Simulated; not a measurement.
# LaFeO₃: crystal structure

LaFeO₃, cubic, space group Pm3̄m (No. 221), a = 3.804 Å. Cell and atoms were relaxed with PBEsol.

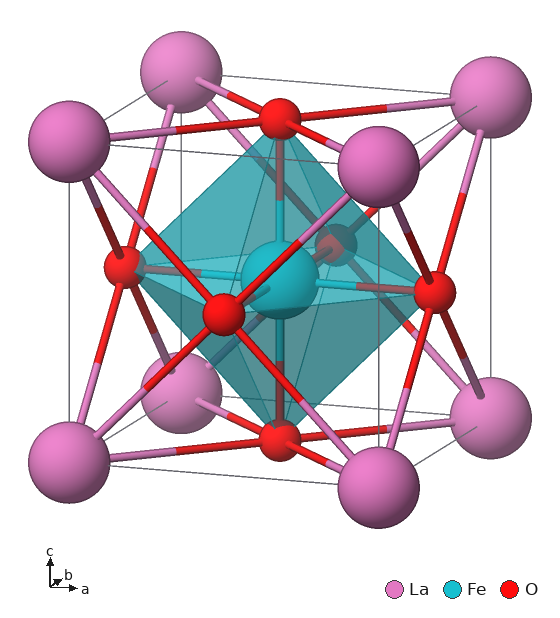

The Fe atoms sit inside the shaded polyhedra. The frame is the conventional cell.

Around each La lie twelve O, at the corners of a regular cuboctahedron, 2.69 Å away. Around each Fe lie six O, at the corners of a regular octahedron, 1.90 Å away. The LaO₁₂ cuboctahedra share faces and corners with one another. The FeO₆ octahedra share corners with one another. Each O is bound to two Fe and four La. Taken together, the bonds run through the whole crystal in three dimensions.

With 1 formula unit in a cell of 55.0 Å³ the density is 7.32 g/cm³.

Measured cost: 22 s on 4 threads of Arm Neoverse V2, shared host (cell relaxation, PBEsol, spin-polarised, LaFeO3, 5 atoms, k-mesh 10×10×10, cutoff 420 eV).
